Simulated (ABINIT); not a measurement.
# Band structure of NbAgO₃

NbAgO₃, cubic, space group Pm3̄m (No. 221), a = 4.024 Å. These bands were computed with LDA in ABINIT (a plane-wave cutoff of 1061 eV). Dots are the computed points. Zero is the top of the valence band.

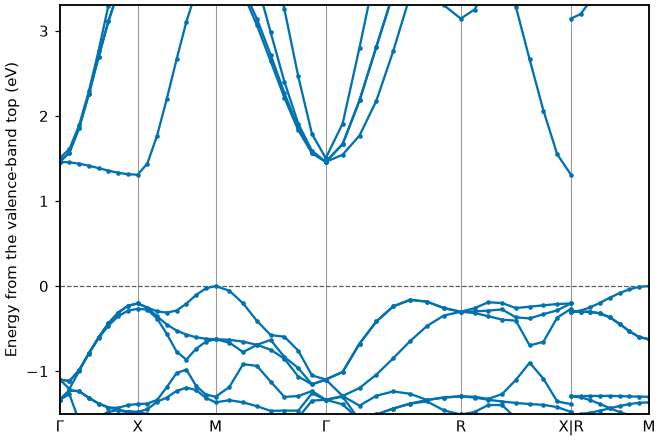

## Questions

1. Where on the path is the highest filled state?
2. Where does the lowest empty state lie?
3. Is the gap on this path direct, and how large is it?

## Answers

1. At M.
2. At X.
3. Indirect, 1.31 eV; the smallest vertical gap is 1.51 eV.

Gaps from LDA tend to fall short of measured ones, often by a third or more. The run leaves out spin–orbit coupling, which splits some of these bands by up to a few tenths of an eV. The run says nothing on whether this crystal structure is the stable one.

Measured cost of this study's runs, whether or not they are used above (ABINIT, LDA, NbAgO3, 5 atoms, cutoff 39 Ha), all on 1 thread of Arm Neoverse V1, shared host:

| run | k-mesh | wall time |
| --- | --- | --- |
| SCF | 6×6×6 | 2.5 min |
| bands | – | 2.8 min |

Each time is that of one step. Some steps read the files of earlier runs, which need not all be listed here.
